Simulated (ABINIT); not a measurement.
# Quasiparticle gap of WO3 (Pm-3m) in ABINIT, part 2 of 3

How does a plane-wave GW calculation on WO3 (Pm-3m) run from the first input to the gap?

ABINIT 10.8.3; LDA and many-body steps on it, plane waves. Known limits of the many-body steps: not at the basis limit; no spin-orbit coupling; coarse k mesh.

So far. Step 2 (Ground state): The gap is indirect, with the least direct gap 1.06 eV higher.

## 3. Bands along the symmetry lines

Level of this step: DFT, LDA, plane waves, norm-conserving pseudopotentials (ABINIT).

The cheap functional maps the bands first; the places of the edges decide which points the dearer methods must see.

run.abi reads:

```
acell 3*1.0 Angstrom
rprim 
  3.806204750000 0.000000000000 0.000000000000
  0.000000000000 3.806204750000 0.000000000000
  0.000000000000 0.000000000000 3.806204750000
ntypat 2
znucl 74 8
natom 4
typat 1 2 2 2
xred 
  0.000000000000 0.000000000000 0.000000000000
  0.000000000000 0.000000000000 0.500000000000
  0.000000000000 0.500000000000 0.000000000000
  0.500000000000 0.000000000000 0.000000000000
pp_dirpath "pseudos"
pseudos "W.upf, O.upf"
ecut 36
iscf -2
irdden 1
kptopt 0
nkpt 50
kpt 
  0.00000000 0.00000000 0.00000000
  0.00000000 0.06250000 0.00000000
  0.00000000 0.12500000 0.00000000
  0.00000000 0.18750000 0.00000000
  0.00000000 0.25000000 0.00000000
  0.00000000 0.31250000 0.00000000
  0.00000000 0.37500000 0.00000000
  0.00000000 0.43750000 0.00000000
  0.00000000 0.50000000 0.00000000
  0.06250000 0.50000000 0.00000000
  0.12500000 0.50000000 0.00000000
  0.18750000 0.50000000 0.00000000
  0.25000000 0.50000000 0.00000000
  0.31250000 0.50000000 0.00000000
  0.37500000 0.50000000 0.00000000
  0.43750000 0.50000000 0.00000000
  0.50000000 0.50000000 0.00000000
  0.43750000 0.43750000 0.00000000
  0.37500000 0.37500000 0.00000000
  0.31250000 0.31250000 0.00000000
  0.25000000 0.25000000 0.00000000
  0.18750000 0.18750000 0.00000000
  0.12500000 0.12500000 0.00000000
  0.06250000 0.06250000 0.00000000
  0.00000000 0.00000000 0.00000000
  0.06250000 0.06250000 0.06250000
  0.12500000 0.12500000 0.12500000
  0.18750000 0.18750000 0.18750000
  0.25000000 0.25000000 0.25000000
  0.31250000 0.31250000 0.31250000
  0.37500000 0.37500000 0.37500000
  0.43750000 0.43750000 0.43750000
  0.50000000 0.50000000 0.50000000
  0.43750000 0.50000000 0.43750000
  0.37500000 0.50000000 0.37500000
  0.31250000 0.50000000 0.31250000
  0.25000000 0.50000000 0.25000000
  0.18750000 0.50000000 0.18750000
  0.12500000 0.50000000 0.12500000
  0.06250000 0.50000000 0.06250000
  0.00000000 0.50000000 0.00000000
  0.50000000 0.50000000 0.50000000
  0.50000000 0.50000000 0.43750000
  0.50000000 0.50000000 0.37500000
  0.50000000 0.50000000 0.31250000
  0.50000000 0.50000000 0.25000000
  0.50000000 0.50000000 0.18750000
  0.50000000 0.50000000 0.12500000
  0.50000000 0.50000000 0.06250000
  0.50000000 0.50000000 0.00000000
istwfk *1
nband 27
nbdbuf 6
tolwfr 1e-07
nstep 50
prtwf 0
prtvol 0
indata_prefix "in"
outdata_prefix "out"
tmpdata_prefix "tmp"
```

Command:

```
$ OMP_NUM_THREADS=1 mpirun -n 4 abinit run.abi > log
```

Numbers of over 12 decimals in the logs are rounded to 6 here.

Output:

```text
.Version 10.8.3 of ABINIT. v10.8.2 released Aug 2026.

 Symmetries : space group Pm -3 m (#221); Bravais cP (primitive cubic)
[... echo of the input left out ...]
== DATASET  1 ==================================================================
-   mpi_nproc: 4, omp_nthreads: 1 (-1 if OMP is not activated)

--- !DatasetInfo
iteration_state: {dtset: 1, }
dimensions: {natom: 4, nkpt: 50, mband: 27, nsppol: 1, nspinor: 1, nspden: 1, mpw: 3887, }
cutoff_energies: {ecut:  36.0, pawecutdg:  -1.0, }
electrons: {nelect:   3.20000000E+01, charge:   0.00000000E+00, occopt:   1.00000000E+00, tsmear:   1.00000000E-02, }

 Real(R)+Recip(G) space primitive vectors, cartesian coordinates (Bohr,Bohr^-1):
 R(1)=  7.1926846  0.0000000  0.0000000  G(1)=  0.1390301  0.0000000  0.0000000
 R(2)=  0.0000000  7.1926846  0.0000000  G(2)=  0.0000000  0.1390301  0.0000000
 R(3)=  0.0000000  0.0000000  7.1926846  G(3)=  0.0000000  0.0000000  0.1390301
 Unit cell volume ucvol=  3.7211146E+02 bohr^3
 Angles (23,13,12)=  9.00000000E+01  9.00000000E+01  9.00000000E+01 degrees

 getcut: wavevector=  0.0000  0.0000  0.0000  ngfft=  40  40  40
         ecut(hartree)=     36.000   => boxcut(ratio)=   2.05898

--- Pseudopotential description ------------------------------------------------
- W Generated using ONCVPSP code by D. R. Hamann
- 74.00000  14.00000  180309                  znucl, zion, pspdat
12 -1012 3 -1 1380                            pspcod,pspxc,lmax,lloc,mmax
     nproj     2     2     2     2
  pspatm : epsatm=   11.27607432
         --- l  ekb(1:nproj) -->
             0   13.067706    1.861453
             1    9.142164    1.419943
             2    4.508223    0.515609
[...]
pspatm: atomic psp has been read  and splines computed

- O Generated using ONCVPSP code by D. R. Hamann
-  8.00000   6.00000  201201                  znucl, zion, pspdat
12 -1012 2 -1 926                             pspcod,pspxc,lmax,lloc,mmax
     nproj     2     2     1     0
  pspatm : epsatm=    6.27558587
         --- l  ekb(1:nproj) -->
[...]
2   -1.033686
 pspatm: atomic psp has been read  and splines computed

--------------------------------------------------------------------------------

================================================================================
 prteigrs : about to open file out_EIG
 Non-SCF case, kpt    1 (  0.00000  0.00000  0.00000), residuals and eigenvalues=
  5.84E-08  1.32E-08  3.22E-08  7.58E-08  8.36E-08  5.26E-08  9.31E-08  2.90E-08
  4.37E-08  3.70E-08  1.84E-08  6.20E-08  5.41E-08  1.83E-08  2.05E-08  3.80E-08
  2.87E-08  8.51E-08  5.83E-08  3.61E-08  3.07E-08  1.71E-08  6.28E-08  3.47E-07
[...]
-2.6210E+00 -1.3049E+00 -1.3049E+00 -1.3049E+00 -5.3834E-01 -5.0744E-01
 -5.0744E-01  1.2308E-02  1.2308E-02  1.2308E-02  8.4199E-02  8.4199E-02
[...]
Non-SCF case, kpt    3 (  0.00000  0.12500  0.00000), residuals and eigenvalues=
[...]
Non-SCF case, kpt   49 (  0.50000  0.50000  0.06250), residuals and eigenvalues=
[...]
Non-SCF case, kpt   50 (  0.50000  0.50000  0.00000), residuals and eigenvalues=
[...]
4.4301E-02  5.6534E-02  5.6534E-02  1.2705E-01  2.7753E-01  2.7753E-01
  3.2727E-01  3.8839E-01  5.0678E-01  5.7263E-01  5.7263E-01  5.8559E-01
[...]
--- !ResultsGS
iteration_state: {dtset: 1, }
comment   : Summary of ground state results
lattice_vectors:
- [  7.1926846,   0.0000000,   0.0000000, ]
- [  0.0000000,   7.1926846,   0.0000000, ]
- [  0.0000000,   0.0000000,   7.1926846, ]
lattice_lengths: [   7.19268,    7.19268,    7.19268, ]
lattice_angles: [ 90.000,  90.000,  90.000, ] # degrees, (23, 13, 12)
lattice_volume:   3.7211146E+02
convergence: {deltae:  0.000E+00, res2:  0.000E+00, residm:  9.944E-08, diffor:  0.000E+00, }
etotal    :  -1.25525933E+02
entropy   :   0.00000000E+00
fermie    :   1.27486584E-01
cartesian_stress_tensor: null
pressure_GPa: null
xred      :
- [  0.0000E+00,   0.0000E+00,   0.0000E+00,  W]
- [  0.0000E+00,   0.0000E+00,   5.0000E-01,  O]
- [  0.0000E+00,   5.0000E-01,   0.0000E+00,  O]
- [  5.0000E-01,   0.0000E+00,   0.0000E+00,  O]
cartesian_forces: null
force_length_stats: {min: null, max: null, mean: null, }

 Integrated electronic density in atomic spheres:
 ------------------------------------------------
 Atom  Sphere_radius  Integrated_density
[...]
================================================================================

 ----iterations are completed or convergence reached----

 Mean square residual over all n,k,spin=   45.845E-09; max=  99.436E-09
 reduced coordinates (array xred) for    4 atoms
[...]
cartesian coordinates (angstrom) at end:
    1      0.000000     0.000000     0.000000
    2      0.000000     0.000000     1.903102
    3      0.000000     1.903102     0.000000
    4      1.903102     0.000000     0.000000
 length scales=  1.889726125908  1.889726125908  1.889726125908 bohr
              =  1.000000000000  1.000000000000  1.000000000000 angstroms
 prteigrs : about to open file out_EIG
 Eigenvalues (hartree) for nkpt=  50  k points:
 kpt#   1, nband= 27, wtk=  1.00000, kpt=  0.0000  0.0000  0.0000 (reduced coord)
[...]
kpt#   2, nband= 27, wtk=  1.00000, kpt=  0.0000  0.0625  0.0000 (reduced coord)
[...]
kpt#   3, nband= 27, wtk=  1.00000, kpt=  0.0000  0.1250  0.0000 (reduced coord)
[...]
kpt#  49, nband= 27, wtk=  1.00000, kpt=  0.5000  0.5000  0.0625 (reduced coord)
[...]
0.65427    0.68351    0.72816
 kpt#  50, nband= 27, wtk=  1.00000, kpt=  0.5000  0.5000  0.0000 (reduced coord)
[...]
-0.12532   -0.07623   -0.00235   -0.00235    0.04430    0.05653    0.05653    0.12705
   0.27753    0.27753    0.32727    0.38839    0.50678    0.57263    0.57263    0.58559
   0.65341    0.68715    0.72558

== END DATASET(S) ==============================================================
================================================================================

 -outvars: echo values of variables after computation  --------
            nband          27
             nkpt          50
          spgroup         221
 [... the other variables as echoed above ...]

 Calculation completed.
```

Run time: 22 s. Hardware: 4 MPI ranks of Arm Neoverse V1, shared host; peak memory 0.32 GiB.

Numbers from this step:

- gap: 0.5374 eV
- k of the valence top: 0.5, 0.5, 0.5
- k of the conduction bottom: 0, 0, 0
- least direct gap: 1.602 eV

The gap is 0.537 eV, as in the run before at this level.

Electronic bands along the path, in eV, zero at the top of the highest filled band:

```tsv
point	band 13	band 14	band 15	band 16	band 17	band 18	band 19	band 20
Γ	-1.18	-1.06	-1.06	-1.06	0.54	0.54	0.54	5.64
X	-2.49	-1.48	-1.08	-1.08	0.59	4.06	4.06	5.66
M	-2.26	-1.93	-1.93	-0.01	4.08	4.08	5.44	7.10
Γ	-1.18	-1.06	-1.06	-1.06	0.54	0.54	0.54	5.64
R	-5.44	0.00	0.00	0.00	5.46	5.46	5.46	8.74
X	-2.49	-1.48	-1.08	-1.08	0.59	4.06	4.06	5.66
jump to R	-5.44	0.00	0.00	0.00	5.46	5.46	5.46	8.74
M	-2.26	-1.93	-1.93	-0.01	4.08	4.08	5.44	7.10
```

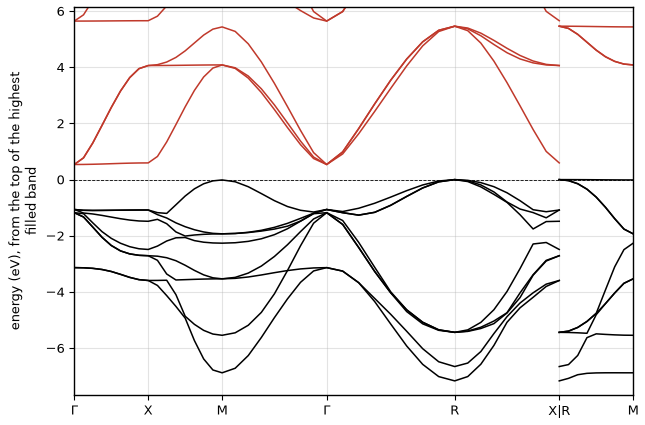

Electronic bands along the path; lines of filled and empty bands in two colours.

## 4. Empty states on the mesh, 4×4×4 mesh, 188 bands

The sums over transitions need many empty states on a uniform mesh; this step solves for them.

run.abi reads:

```
acell 3*1.0 Angstrom
rprim 
  3.806204750000 0.000000000000 0.000000000000
  0.000000000000 3.806204750000 0.000000000000
  0.000000000000 0.000000000000 3.806204750000
ntypat 2
znucl 74 8
natom 4
typat 1 2 2 2
xred 
  0.000000000000 0.000000000000 0.000000000000
  0.000000000000 0.000000000000 0.500000000000
  0.000000000000 0.500000000000 0.000000000000
  0.500000000000 0.000000000000 0.000000000000
pp_dirpath "pseudos"
pseudos "W.upf, O.upf"
ecut 36
ngkpt 4 4 4
nshiftk 1
shiftk 0 0 0
kptopt 1
chksymbreak 0
irdden 1
istwfk *1
nband 188
prtvol 0
optdriver 6
gwr_task "HDIAGO"
paral_kgb 0
occopt 1
indata_prefix "in"
outdata_prefix "out"
tmpdata_prefix "tmp"
```

Output:

```text
[banner, memory and clock lines left out]
.Version 10.8.3 of ABINIT. v10.8.2 released Aug 2026.

 Symmetries : space group Pm -3 m (#221); Bravais cP (primitive cubic)
[... echo of the input left out ...]
== DATASET  1 ==================================================================
-   mpi_nproc: 4, omp_nthreads: 1 (-1 if OMP is not activated)

--- !DatasetInfo
iteration_state: {dtset: 1, }
dimensions: {natom: 4, nkpt: 10, mband: 188, nsppol: 1, nspinor: 1, nspden: 1, mpw: 3887, }
cutoff_energies: {ecut:  36.0, pawecutdg:  -1.0, }
electrons: {nelect:   3.20000000E+01, charge:   0.00000000E+00, occopt:   1.00000000E+00, tsmear:   1.00000000E-02, }

.Using double precision arithmetic; gwpc =  8

- Reading GS density from: in_DEN

--- Pseudopotential description ------------------------------------------------
- W Generated using ONCVPSP code by D. R. Hamann
- 74.00000  14.00000  180309                  znucl, zion, pspdat
12 -1012 3 -1 1380                            pspcod,pspxc,lmax,lloc,mmax
     nproj     2     2     2     2
  pspatm : epsatm=   11.27607432
         --- l  ekb(1:nproj) -->
             0   13.067706    1.861453
             1    9.142164    1.419943
             2    4.508223    0.515609
             3   39.053655    1.175392
 pspatm: atomic psp has been read  and splines computed

- O Generated using ONCVPSP code by D. R. Hamann
-  8.00000   6.00000  201201                  znucl, zion, pspdat
12 -1012 2 -1 926                             pspcod,pspxc,lmax,lloc,mmax
     nproj     2     2     1     0
  pspatm : epsatm=    6.27558587
         --- l  ekb(1:nproj) -->
             0    6.026028    0.816167
             1   -4.798959   -1.172522
             2   -1.033686
 pspatm: atomic psp has been read  and splines computed

   9.63290622E+02                                ecore*ucvol(ha*bohr**3)

 Total charge density [el/Bohr^3]
)     Maximum=    9.3561E-01  at reduced coord.    0.5000    0.9500    0.9500
)     Minimum=    3.4363E-04  at reduced coord.    0.5000    0.5000    0.5000
   Integrated=    3.2000E+01

 === KS gaps after direct diagonalization ===
 Indirect band gap semiconductor
 Fundamental gap:     0.538 (eV)
   VBM:     3.469 (eV) at k: [ 5.0000E-01,  5.0000E-01,  5.0000E-01]
   CBM:     4.007 (eV) at k: [ 0.0000E+00,  0.0000E+00,  0.0000E+00]
 Direct gap:         1.602 (eV) at k: [ 0.0000E+00,  0.0000E+00,  0.0000E+00]

== END DATASET(S) ==============================================================

 -outvars: echo values of variables after computation  --------
           etotal      0.0000000000E+00
            nband         188
             nkpt          10
          spgroup         221
 [... the other variables as echoed above ...]

 Calculation completed.
```

The job ended after 2 min (4 MPI ranks; peak memory 3.4 GiB).

This step gave:

```
gap                                                           : 0.5376 eV
k of the valence top                                          : 0.5, 0.5, 0.5
k of the conduction bottom                                    : 0, 0, 0
least direct gap                                              : 1.602 eV
k points computed                                             : 10
lowest point of the top converged band, above the valence top : 111.3752 eV
```

On this mesh the gap is 0.538 eV.

## 5. Screening, 4×4×4 mesh, 180 bands, screening to 225.9 eV

The RPA dielectric matrix is built and inverted for each q.

This step: RPA screening on LDA, plane waves, norm-conserving pseudopotentials.

run.abi, as its differences from that of step 4:

```diff
@@ -22,10 +22,11 @@
 chksymbreak 0
-irdden 1
 istwfk *1
-nband 188
-prtvol 0
-optdriver 6
-gwr_task "HDIAGO"
-paral_kgb 0
 occopt 1
+irdwfk 1
+optdriver 3
+nband 180
+ecuteps 8.3
+inclvkb 2
+awtr 1
+symchi 1
 indata_prefix "in"
```

Output:

```text
.Version 10.8.3 of ABINIT. v10.8.2 released Aug 2026.

 Symmetries : space group Pm -3 m (#221); Bravais cP (primitive cubic)
[... echo of the input left out ...]
== DATASET  1 ==================================================================
-   mpi_nproc: 4, omp_nthreads: 1 (-1 if OMP is not activated)

--- !DatasetInfo
iteration_state: {dtset: 1, }
dimensions: {natom: 4, nkpt: 10, mband: 180, nsppol: 1, nspinor: 1, nspden: 1, mpw: 3887, }
cutoff_energies: {ecut:  36.0, pawecutdg:  -1.0, }
electrons: {nelect:   3.20000000E+01, charge:   0.00000000E+00, occopt:   1.00000000E+00, tsmear:   1.00000000E-02, }

 SCREENING: Calculation of the susceptibility and dielectric matrices

 Based on a program developped by R.W. Godby, V. Olevano, G. Onida, and L. Reining.
 Incorporated in ABINIT by V. Olevano, G.-M. Rignanese, and M. Torrent.
.Using double precision arithmetic ; gwpc =  8

[... cell and pseudopotentials left out ...]
--------------------------------------------------------------------------------

 ==== K-mesh for the wavefunctions ====
 Number of points in the irreducible wedge :    10
[... list of points left out ...]
 Together with 48 symmetry operations and time-reversal symmetry
 yields    64 points in the full Brillouin Zone.

 ==== Q-mesh for the screening function ====
 Number of points in the irreducible wedge :    10
[... list of points left out ...]
 Together with 48 symmetry operations and time-reversal symmetry
 yields    64 points in the full Brillouin Zone.

 setmesh: FFT mesh size selected  =    30x   30x   30
          total number of points  =        27000

 vcoul_init : cutoff-mode = AUXILIARY_FUNCTION
 q-points for optical limit:   1
     1)      0.000010    0.000020    0.000030

- screening: taking advantage of time-reversal symmetry
- Maximum band index for partially occupied states nbvw = 16
- Remaining bands to be divided among processors   nbcw = 164
- Number of bands treated by each node ~41

 Number of electrons calculated from density =   32.0000; Expected =   32.0000
 average of density, n =  0.085996
 r_s =    1.4054
 omega_plasma =   28.2875 [eV]

 calculating chi0 at frequencies [eV] :
  1    0.000000E+00    0.000000E+00
  2    0.000000E+00    2.828747E+01

--------------------------------------------------------------------------------
  q-point number  1        q = ( 0.000000, 0.000000, 0.000000) [r.l.u.]
--------------------------------------------------------------------------------
[... chi0 elements left out ...]
 For q-point:  0.000010 0.000020 0.000030
  dielectric constant =  16.5212
  dielectric constant without local fields =  17.2726

  Average fulfillment of the sum rule on Im[epsilon] for q-point    1 :     80.13  [%]
[... wings left out ...]
  q-point number  2        q = ( 0.250000, 0.000000, 0.000000) [r.l.u.]
--------------------------------------------------------------------------------
[... chi0 elements left out ...]
  Average fulfillment of the sum rule on Im[epsilon] for q-point    2 :     90.20  [%]

 [... 8 further q-points ...]
```

It took 2.6 min on 4 MPI ranks; peak memory 1.6 GiB; 10 min of CPU time.

This step gave:

```yaml
eps_infinity_with_local_fields_on_this_mesh_along_the_program_s_q_direction: 16.52
the_same_without_local_fields: 17.27
plasma_frequency: 28.29 eV
plane_waves_in_the_screening_matrix: 437
```

Local fields lower ε∞ by 4 %. On a Γ-centred mesh this coarse the value itself is usually too large, while a short band sum pulls it down.

[end of part 2 of 3]

[Paths, hosts, dates, memory and timing lines, banners, echoed tables and standing remarks are left out of the program output.]

[Logs are printed without paths, hosts, clocks, repeated set-up lines and the standing remarks that a program may print on its own settings, such as how far it seeks lower states.]

[Runs of the session that timed out or met a known fault of the program may be left out.]

[Hosts, paths, dates, database ids (printed as entryN), source tags and the programs' standing remarks are cut or masked in the printed files.]

[G0W0 gaps are taken among the corrected bands and points alone; a level outside them can change the order at an edge.]

[Where the unnamed code stands beside ABINIT at settings called matched, ABINIT's density can come from a denser mesh and the files from another edition; pairs whose starting gaps differed by over 0.03 eV were left out, so agreement reads better than it is.]
